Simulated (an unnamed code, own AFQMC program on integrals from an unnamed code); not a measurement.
# GeH3 (doublet): quantum Monte Carlo beside coupled cluster at distance Ge1–H3 = 3.432 Å, 6-31G

Aim: compute GeH3 (doublet) with auxiliary-field quantum Monte Carlo on the same integrals as coupled cluster, and set the energies side by side.

The runs use the unnamed code, Gaussian basis, and an in-house AFQMC program on its integrals; all values are calculated; 6-31G, frozen cores.

To be run: Full CI; PBE (unrestricted); r2SCAN (unrestricted); PBE0 (unrestricted); B3LYP (unrestricted); CCSD(T) on UHF; Full CI; wB97M-V (unrestricted); B2PLYP (unrestricted); Full CI (quartet); CCSDT(Q) on UHF; CCSDTQ on UHF; Phaseless AFQMC, CISD trial on UHF; Phaseless AFQMC, CISD trial on UHF; Free-projection AFQMC, CISD trial on UHF; CCSD(T) on ROHF; Full CI; CCSDT(Q) on ROHF; CCSDTQ on ROHF; Phaseless AFQMC, CISD trial on ROHF; Phaseless AFQMC, CISD trial on ROHF; Free-projection AFQMC, CISD trial on ROHF.

4 further runs of the same task are left out: 4 that didn't finish.

### 1 What is computed

The geometry derives from a PBE0/def2-TZVP stationary point (not a proven minimum). One bond is set to the value named and the two fragments are kept rigid. No spin-orbit coupling is included. The filled d shell of Ge may be among the frozen orbitals whatever the setting's name suggests; the logs give the count.

4 atoms, charge 0, spin multiplicity 2.

Atoms are counted from 1 here; the program's logs count them from 0.

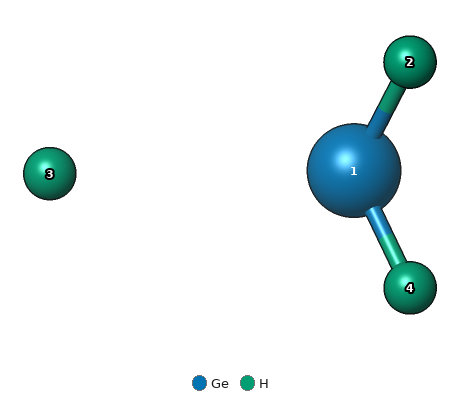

The structure; germanium blue, hydrogen teal; atoms are numbered from 1 in the order of the file.

Geometry (Å):

```
Ge    0.01230   -0.02067   -0.02638
H     1.47727   -0.00377    0.44492
H    -1.65646    2.79158    1.01532
H    -0.70689   -1.29844    0.44118
```

### 2 Full CI

The input, in.yaml:

```yaml
crystal:
  periodic: [false, false, false]
  atoms:
    - {symbol: Ge, position_ang: [0.012295, -0.020666, -0.026384]}
    - {symbol: H, position_ang: [1.477267, -0.003774, 0.444919]}
    - {symbol: H, position_ang: [-1.656458, 2.791581, 1.015324]}
    - {symbol: H, position_ang: [-0.706889, -1.298442, 0.441183]}
basis:
  gaussian: {orbitals: 6-31G}
magnetization: {spin_polarized: false, initial_magnetization: 1}
correlation: {method: fci, electrons: outside_noble_gas}
```

Launch:

```
dft run in.yaml --threads 1 --pin off --events-out ev --progress --plain --max-ram 16896MiB --backend cuda --devices 0, --max-vram 18GiB
```

Output, shortened:

```text
Functional definition: HF
  name "HF"
  cite "Fock, Z. Phys. 61, 126 (1930) doi:10.1007/BF01340294"
  parent pbe
[...]
581 factors; integrals over basis functions are off by at most 7.6e-8 eV
[...]
mean field -56507.53762305 eV, -2076.6137054624 hartree, gradient 1.5e-6 eV, S^2 0.750000; 1 other end points of the search recorded, 0 dependent functions left out
[...]
14 core orbitals not correlated: weight in the atoms' cores, before any rotation towards them, 0.998 or more for the frozen orbitals, at most 0.001 for the correlated occupied ones
reference -56507.53762305 eV, -2076.6137054624 hartree; 4, 3 occupied and 17, 18 virtual orbitals, 581 factors
state -56509.32258008 eV, -2076.6793014234 hartree
Total energy: -56509.32258008 eV, -2076.6793014234 hartree
```

Wall time 3.8 s (1 × NVIDIA H100 80GB HBM3 with 1 thread of AMD EPYC 7R13 (Zen 3), shared host); peak host memory 1.5 GiB.

From the report: 3,978,900 determinants, symmetry A'.

### 3 PBE (unrestricted)

Edit in.yaml of step 2 so:

```diff
@@ -9,3 +9,4 @@
   gaussian: {orbitals: 6-31G}
-magnetization: {spin_polarized: false, initial_magnetization: 1}
-correlation: {method: fci, electrons: outside_noble_gas}
+magnetization: {spin_polarized: true, initial_magnetization: 1}
+hamiltonian: {xc: {name: PBE}}
+output: {orbitals: {seedname: orbitals}}
```

Launch:

```
dft run in.yaml --threads 1 --pin off --events-out ev --progress --plain --max-ram 5632MiB --backend cpu
```

Output, shortened:

```text
Functional definition: PBE
  name "PBE"
  cite "Perdew, Burke & Ernzerhof, Phys. Rev. Lett. 77, 3865 (1996) doi:10.1103/PhysRevLett.77.3865"
  parent pbe
[...]
349 factors; integrals over basis functions are off by at most 5.3e-4 eV
[...]
mean field -56543.73520170 eV, -2077.9439419421 hartree, gradient 2.1e-5 eV, S^2 0.922770; 4 other end points of the search recorded, 0 dependent functions left out
reference -56543.73523934 eV, -2077.9439433253 hartree; 18, 17 occupied and 17, 18 virtual orbitals, 349 factors
Total energy: -56543.73523934 eV, -2077.9439433253 hartree
```

Wall time 1.4 s (1 thread of AMD EPYC 7R13 (Zen 3), shared host); peak memory 1.5 GiB.

From the report: ⟨S²⟩ of the determinant 0.923 (pure doublet: 0.75).

### 4 r2SCAN (unrestricted)

Edit in.yaml of step 3 so:

```diff
@@ -10,3 +10,2 @@
 magnetization: {spin_polarized: true, initial_magnetization: 1}
-hamiltonian: {xc: {name: PBE}}
-output: {orbitals: {seedname: orbitals}}
+hamiltonian: {xc: {name: r2SCAN}}
```

Launched as before.

Output, shortened:

```text
Functional definition: r2SCAN
  name "r2SCAN"
  cite "Furness, Kaplan, Ning, Perdew & Sun, J. Phys. Chem. Lett. 11, 8208 (2020) doi:10.1021/acs.jpclett.0c02405"
  cite "Furness, Kaplan, Ning, Perdew & Sun, J. Phys. Chem. Lett. 11, 9248 (2020) doi:10.1021/acs.jpclett.0c03077"
  parent r2scan
[...]
349 factors; integrals over basis functions are off by at most 5.3e-4 eV
[...]
mean field -56551.98732400 eV, -2078.2472018432 hartree, gradient 1.4e-5 eV, S^2 1.070406; 5 other end points of the search recorded, 0 dependent functions left out
reference -56551.98733731 eV, -2078.2472023325 hartree; 18, 17 occupied and 17, 18 virtual orbitals, 349 factors
Total energy: -56551.98733731 eV, -2078.2472023325 hartree
```

It took 3.5 s on 1 thread of AMD EPYC 7R13 (Zen 3), shared host; peak memory 1.5 GiB.

From the report: ⟨S²⟩ of the determinant 1.070 (pure doublet: 0.75).

### 5 PBE0 (unrestricted)

Edit in.yaml of step 4 so:

```diff
@@ -10,2 +10,3 @@
 magnetization: {spin_polarized: true, initial_magnetization: 1}
-hamiltonian: {xc: {name: r2SCAN}}
+hamiltonian: {xc: {name: PBE0}}
+output: {orbitals: {seedname: orbitals}}
```

Launched as before.

Output, shortened:

```text
Functional definition: PBE0
  name "PBE0"
  cite "Adamo & Barone, J. Chem. Phys. 110, 6158 (1999) doi:10.1063/1.478522"
  cite "Perdew, Burke & Ernzerhof, Phys. Rev. Lett. 77, 3865 (1996) doi:10.1103/PhysRevLett.77.3865"
  parent pbe
[...]
349 factors; integrals over basis functions are off by at most 5.3e-4 eV
[...]
mean field -56545.44217307 eV, -2078.0066719829 hartree, gradient 1.5e-5 eV, S^2 0.973391; 2 other end points of the search recorded, 0 dependent functions left out
reference -56545.44220158 eV, -2078.0066730307 hartree; 18, 17 occupied and 17, 18 virtual orbitals, 349 factors
Total energy: -56545.44220158 eV, -2078.0066730307 hartree
```

Wall time 1.2 s (1 thread of AMD EPYC 7R13 (Zen 3), shared host); peak memory 1.5 GiB.

From the report: ⟨S²⟩ of the determinant 0.973 (pure doublet: 0.75).

### 6 B3LYP (unrestricted)

Edit in.yaml of step 5 so:

```diff
@@ -10,3 +10,2 @@
 magnetization: {spin_polarized: true, initial_magnetization: 1}
-hamiltonian: {xc: {name: PBE0}}
-output: {orbitals: {seedname: orbitals}}
+hamiltonian: {xc: {name: B3LYP}}
```

Same command.

Output, shortened:

```text
Functional definition: B3LYP
  name "B3LYP"
  cite "Stephens, Devlin, Chabalowski & Frisch, J. Phys. Chem. 98, 11623 (1994) doi:10.1021/j100096a001"
  cite "Becke, Phys. Rev. A 38, 3098 (1988) doi:10.1103/PhysRevA.38.3098"
  cite "Lee, Yang & Parr, Phys. Rev. B 37, 785 (1988) doi:10.1103/PhysRevB.37.785"
  cite "Vosko, Wilk & Nusair, Can. J. Phys. 58, 1200 (1980) doi:10.1139/p80-159"
[...]
349 factors; integrals over basis functions are off by at most 5.3e-4 eV
[...]
mean field -56554.14756415 eV, -2078.3265892045 hartree, gradient 2.6e-5 eV, S^2 0.895575; 2 other end points of the search recorded, 0 dependent functions left out
reference -56554.14778671 eV, -2078.3265973835 hartree; 18, 17 occupied and 17, 18 virtual orbitals, 349 factors
Total energy: -56554.14778671 eV, -2078.3265973835 hartree
```

It took 1 s on 1 thread of AMD EPYC 7R13 (Zen 3), shared host; peak memory 1.5 GiB.

From the report: ⟨S²⟩ of the determinant 0.896 (pure doublet: 0.75).

### 7 CCSD(T) on UHF

Edit in.yaml of step 6 so:

```diff
@@ -10,2 +10,2 @@
 magnetization: {spin_polarized: true, initial_magnetization: 1}
-hamiltonian: {xc: {name: B3LYP}}
+correlation: {method: ccsd_t, electrons: outside_noble_gas, hamiltonian_folder: ham}
```

Launch:

```
dft run in.yaml --threads 1 --pin off --events-out ev --progress --plain --max-ram 16896MiB --backend cuda --devices 0, --max-vram 18GiB
```

Output, shortened:

```text
Functional definition: HF
  name "HF"
  cite "Fock, Z. Phys. 61, 126 (1930) doi:10.1007/BF01340294"
  parent pbe
[...]
349 factors; integrals over basis functions are off by at most 5.3e-4 eV
[...]
mean field -56507.68322770 eV, -2076.6190563346 hartree, gradient 1.5e-6 eV, S^2 1.194378; 12 other end points of the search recorded, 0 dependent functions left out
[...]
reference -56507.68322770 eV, -2076.6190563346 hartree; 4, 3 occupied and 17, 18 virtual orbitals, 349 factors
second order -1.08403520 eV of doubles, -0.00000000 eV of singles
cycle   1  -1.60277167 eV  change   -7.3e-7 eV  update   3.9e-6
[...]
cycle   5  -1.60276328 eV  change    3.1e-6 eV  update   1.6e-6
perturbative correction -0.02128146 eV, -0.0007820793 hartree
Total energy: -56509.30727244 eV, -2076.6787388779 hartree
```

Run time: 8 s. Hardware: 1 × NVIDIA H100 80GB HBM3 with 1 thread of AMD EPYC 7R13 (Zen 3), shared host; peak host memory 1.5 GiB.

From the report: ⟨S²⟩ of the determinant 1.194 (pure doublet: 0.75); correlation -1.6240 eV; T1 0.082; largest double amplitude 0.11.

This run also writes the integrals to the folder ham.

### 8 Full CI

The input, in.yaml:

```yaml
hamiltonian:
  integrals:
    folder: ../ham
correlation: {method: fci}
```

The command is unchanged.

Output:

```text
Functional definition: HF
  name "HF"
  cite "Fock, Z. Phys. 61, 126 (1930) doi:10.1007/BF01340294"
  parent pbe
  exchange = exact_x
  correlation = 0
reference -56507.68322770 eV, -2076.6190563346 hartree; 4, 3 occupied and 17, 18 virtual orbitals, 349 factors
state -56509.32182163 eV, -2076.6792735507 hartree
Total energy: -56509.32182163 eV, -2076.6792735507 hartree
```

Wall time 3 s (1 × NVIDIA H100 80GB HBM3 with 1 thread of AMD EPYC 7R13 (Zen 3), shared host); peak host memory 1.5 GiB.

From the report: 7,960,050 determinants.

### 9 wB97M-V (unrestricted)

The input, in.yaml:

```yaml
crystal:
  periodic: [false, false, false]
  atoms:
    - {symbol: Ge, position_ang: [0.012295, -0.020666, -0.026384]}
    - {symbol: H, position_ang: [1.477267, -0.003774, 0.444919]}
    - {symbol: H, position_ang: [-1.656458, 2.791581, 1.015324]}
    - {symbol: H, position_ang: [-0.706889, -1.298442, 0.441183]}
basis:
  gaussian: {orbitals: 6-31G}
magnetization: {spin_polarized: true, initial_magnetization: 1}
hamiltonian: {xc: {name: wB97M-V}}
output: {orbitals: {seedname: orbitals}}
```

Launch:

```
dft run in.yaml --threads 1 --pin off --events-out ev --progress --plain --max-ram 5632MiB --backend cpu
```

Output, shortened:

```text
Functional definition: wB97M-V
  name "wB97M-V"
  cite "Mardirossian & Head-Gordon, J. Chem. Phys. 144, 214110 (2016) doi:10.1063/1.4952647"
  cite "Becke, J. Chem. Phys. 107, 8554 (1997) doi:10.1063/1.475007"
  cite "Vydrov & Van Voorhis, J. Chem. Phys. 133, 244103 (2010) doi:10.1063/1.3521275"
  # Of w^i u^j: cxij and so on, Table III.
[...]
  gx(w, u) = 1 - cx + cx01*u + cx10*w
[...]
349 factors; integrals over basis functions are off by at most 5.3e-4 eV
102 factors; integrals over basis functions are off by at most 2.5e-5 eV
[...]
mean field -56549.09443817 eV, -2078.1408902498 hartree, gradient 2.3e-5 eV, S^2 0.853840; 2 other end points of the search recorded, 0 dependent functions left out
reference -56549.09447728 eV, -2078.1408916872 hartree; 18, 17 occupied and 17, 18 virtual orbitals, 349 factors
Total energy: -56549.09447728 eV, -2078.1408916872 hartree
```

Run time: 4.6 s. Hardware: 1 thread of AMD EPYC 7R13 (Zen 3), shared host; peak memory 1.5 GiB.

From the report: ⟨S²⟩ of the determinant 0.854 (pure doublet: 0.75).

### 10 B2PLYP (unrestricted)

Edit in.yaml of step 9 so:

```diff
@@ -10,3 +10,3 @@
 magnetization: {spin_polarized: true, initial_magnetization: 1}
-hamiltonian: {xc: {name: wB97M-V}}
-output: {orbitals: {seedname: orbitals}}
+hamiltonian: {xc: {name: B2PLYP}}
+correlation: {electrons: outside_noble_gas}
```

The command is unchanged.

Output, shortened:

```text
Functional definition: B2PLYP
  name "B2PLYP"
  cite "Grimme, J. Chem. Phys. 124, 034108 (2006) doi:10.1063/1.2148954"
  cite "Becke, Phys. Rev. A 38, 3098 (1988) doi:10.1103/PhysRevA.38.3098"
  cite "Lee, Yang & Parr, Phys. Rev. B 37, 785 (1988) doi:10.1103/PhysRevB.37.785"
[...]
349 factors; integrals over basis functions are off by at most 5.3e-4 eV
[...]
mean field -56540.51987300 eV, -2077.8257807919 hartree, gradient 4.9e-6 eV, S^2 1.005270; 5 other end points of the search recorded, 0 dependent functions left out
14 core orbitals not correlated: weight in the atoms' cores, before any rotation towards them, 0.997 or more for the frozen orbitals, at most 0.002 for the correlated occupied ones
reference -56540.52001442 eV, -2077.8257859889 hartree; 4, 3 occupied and 17, 18 virtual orbitals, 349 factors
second order -1.47034295 eV of doubles, -0.00000000 eV of singles
Total energy: -56540.91700702 eV, -2077.8403751978 hartree
```

Wall time 2.6 s (1 thread of AMD EPYC 7R13 (Zen 3), shared host); peak memory 1.5 GiB.

From the report: ⟨S²⟩ of the determinant 1.005 (pure doublet: 0.75).

### 11 Full CI (quartet)

Edit in.yaml of step 10 so:

```diff
@@ -9,4 +9,3 @@
   gaussian: {orbitals: 6-31G}
-magnetization: {spin_polarized: true, initial_magnetization: 1}
-hamiltonian: {xc: {name: B2PLYP}}
-correlation: {electrons: outside_noble_gas}
+magnetization: {spin_polarized: false, initial_magnetization: 3}
+correlation: {method: fci, electrons: outside_noble_gas}
```

Launch:

```
dft run in.yaml --threads 1 --pin off --events-out ev --progress --plain --max-ram 16896MiB --backend cuda --devices 0, --max-vram 18GiB
```

Output, shortened:

```text
Functional definition: HF
  name "HF"
  cite "Fock, Z. Phys. 61, 126 (1930) doi:10.1007/BF01340294"
  parent pbe
[...]
581 factors; integrals over basis functions are off by at most 7.6e-8 eV
[...]
mean field -56507.32859742 eV, -2076.6060239121 hartree, gradient 4.7e-6 eV, S^2 3.750000; 0 other end points of the search recorded, 0 dependent functions left out
[...]
14 core orbitals not correlated: weight in the atoms' cores, before any rotation towards them, 0.998 or more for the frozen orbitals, at most 0.001 for the correlated occupied ones
reference -56507.32859742 eV, -2076.6060239121 hartree; 5, 2 occupied and 16, 19 virtual orbitals, 581 factors
state -56508.77396899 eV, -2076.6591403376 hartree
Total energy: -56508.77396899 eV, -2076.6591403376 hartree
```

Run time: 4.2 s. Hardware: 1 × NVIDIA H100 80GB HBM3 with 1 thread of AMD EPYC 7R13 (Zen 3), shared host; peak host memory 1.5 GiB.

From the report: 2,133,000 determinants, symmetry A'.

### 12 CCSDT(Q) on UHF

Edit in.yaml of step 11 so:

```diff
@@ -9,3 +9,3 @@
   gaussian: {orbitals: 6-31G}
-magnetization: {spin_polarized: false, initial_magnetization: 3}
-correlation: {method: fci, electrons: outside_noble_gas}
+magnetization: {spin_polarized: true, initial_magnetization: 1}
+correlation: {method: ccsdt_q, electrons: outside_noble_gas}
```

Launched as before.

Output, shortened:

```text
Functional definition: HF
  name "HF"
  cite "Fock, Z. Phys. 61, 126 (1930) doi:10.1007/BF01340294"
  parent pbe
[...]
581 factors; integrals over basis functions are off by at most 7.6e-8 eV
[...]
mean field -56507.68347150 eV, -2076.6190652939 hartree, gradient 2.1e-6 eV, S^2 1.194381; 12 other end points of the search recorded, 0 dependent functions left out
[...]
reference -56507.68347150 eV, -2076.6190652939 hartree; 4, 3 occupied and 17, 18 virtual orbitals, 581 factors
second order -1.08408667 eV of doubles, -0.00000000 eV of singles
cycle   1  -1.37114247 eV  change   -2.9e-1 eV  update   5.1e-2
[...]
cycle  40  -1.63630404 eV  change    3.7e-7 eV  update   4.7e-7
perturbative correction -0.00137603 eV, -0.0000505680 hartree
Total energy: -56509.32115156 eV, -2076.6792489264 hartree
```

It took 14 s on 1 × NVIDIA H100 80GB HBM3 with 1 thread of AMD EPYC 7R13 (Zen 3), shared host; peak host memory 1.5 GiB.

From the report: ⟨S²⟩ of the determinant 1.194 (pure doublet: 0.75); correlation -1.6377 eV; T1 0.082; largest double amplitude 0.18.

### 13 CCSDTQ on UHF

Edit in.yaml of step 12 so:

```diff
@@ -10,2 +10,2 @@
 magnetization: {spin_polarized: true, initial_magnetization: 1}
-correlation: {method: ccsdt_q, electrons: outside_noble_gas}
+correlation: {method: ccsdtq, electrons: outside_noble_gas}
```

Same command.

Output, shortened:

```text
Functional definition: HF
  name "HF"
  cite "Fock, Z. Phys. 61, 126 (1930) doi:10.1007/BF01340294"
  parent pbe
[...]
581 factors; integrals over basis functions are off by at most 7.6e-8 eV
[...]
mean field -56507.68347150 eV, -2076.6190652939 hartree, gradient 2.1e-6 eV, S^2 1.194381; 12 other end points of the search recorded, 0 dependent functions left out
[...]
reference -56507.68347150 eV, -2076.6190652939 hartree; 4, 3 occupied and 17, 18 virtual orbitals, 581 factors
second order -1.08408667 eV of doubles, -0.00000000 eV of singles
cycle   1  -1.37114247 eV  change   -2.9e-1 eV  update   5.1e-2
[...]
cycle  42  -1.63859654 eV  change    4.7e-8 eV  update   4.7e-7
Total energy: -56509.32206803 eV, -2076.6792826060 hartree
```

It took 21 s on 1 × NVIDIA H100 80GB HBM3 with 1 thread of AMD EPYC 7R13 (Zen 3), shared host; peak host memory 1.5 GiB.

From the report: ⟨S²⟩ of the determinant 1.194 (pure doublet: 0.75); correlation -1.6386 eV; T1 0.083; largest double amplitude 0.19.

### 14 Phaseless AFQMC, CISD trial on UHF

It reads the integrals that the CCSD(T) run on this determinant wrote.

Launch:

```
afqmc ham --method phaseless --trial cisd --walkers 4000 --populations 20 --least-time 60 --time-step 0.005 --steps-per-block 50 --equilibration-blocks 40 --max-blocks 4000 --target-error 0.00032 --factor-cut 1e-05 --start spin_pure --seed 551 --release-times 0.24,0.51,0.99,1.62,2.4 --release-step 0.03 --release-every 3 --taylor-order 6
```

Output:

```text
orbitals 21  electrons 4 3  factors 157 of 349
reference energy -2076.61905633 Eh
CCSD correlation -0.05890051 Eh in 21 cycles, weight of the determinant in the CISD state 0.8428
energy of the start -2076.672016 Eh
 block  time / (1/Eh)  mean weight  energy / Eh
     1     0.250  0.9999  -2076.673914
     2     0.500  1.0000  -2076.675233
     3     0.750  1.0001  -2076.676140
     4     1.000  0.9997  -2076.676750
     5     1.250  1.0000  -2076.677068
     6     1.500  0.9999  -2076.677489
     7     1.750  1.0000  -2076.677878
     8     2.000  0.9999  -2076.678050
     9     2.250  0.9999  -2076.678260
    10     2.500  0.9999  -2076.678485
    11     2.750  1.0002  -2076.678553
    13     3.250  1.0000  -2076.678552
    15     3.750  0.9999  -2076.678854
    17     4.250  0.9999  -2076.678970
    19     4.750  1.0001  -2076.679074
    21     5.250  0.9999  -2076.678980
    23     5.750  1.0000  -2076.678859
    25     6.250  1.0001  -2076.680009
    27     6.750  0.9999  -2076.678954
    29     7.250  1.0000  -2076.679051
    31     7.750  0.9999  -2076.678935
    33     8.250  0.9999  -2076.679226
    35     8.750  1.0000  -2076.678980
    37     9.250  1.0000  -2076.679022
    39     9.750  1.0000  -2076.678909
    41    10.250  0.9999  -2076.678694
    43    10.750  1.0000  -2076.679008
    45    11.250  1.0001  -2076.679197
    47    11.750  1.0001  -2076.678870
    49    12.250  1.0000  -2076.678935
    51    12.750  1.0000  -2076.678927
    53    13.250  1.0000  -2076.678853
    55    13.750  1.0000  -2076.678766
    57    14.250  0.9999  -2076.678862
    59    14.750  1.0000  -2076.678818
    61    15.250  1.0000  -2076.679039
    63    15.750  1.0001  -2076.678775
    65    16.250  0.9999  -2076.678824
    67    16.750  1.0000  -2076.678946
    69    17.250  1.0001  -2076.679018
    71    17.750  1.0001  -2076.678981
    73    18.250  0.9999  -2076.678991
    75    18.750  1.0000  -2076.678938
    77    19.250  1.0000  -2076.678835
    79    19.750  0.9999  -2076.679095
    81    20.250  1.0000  -2076.679097
    83    20.750  0.9998  -2076.679143
    85    21.250  1.0000  -2076.678995
    87    21.750  1.0000  -2076.678917
    89    22.250  1.0000  -2076.679004
error from the spread of 20 populations
released: time / (1/Eh)  energy / Eh  error  mean overlap
  0.24  -2076.678989  0.000035  1.0009
  0.51  -2076.678994  0.000035  1.0013
  0.99  -2076.679010  0.000038  1.0026
  1.62  -2076.679044  0.000041  1.0035
  2.40  -2076.679091  0.000027  1.0043
energy -2076.678952 +/- 0.000047 Eh
```

Energy -56509.3131 ± 0.0013 eV. Caveats: constraint bias not in the error.

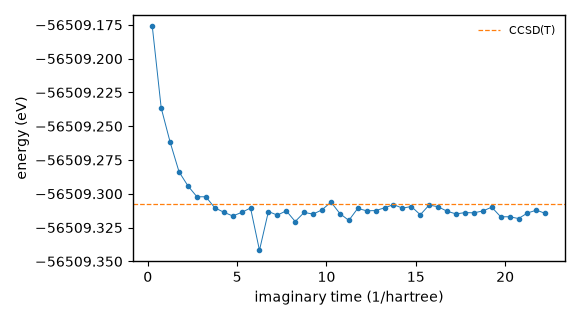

Block energies along the walk.

[end of part 1 of 2]
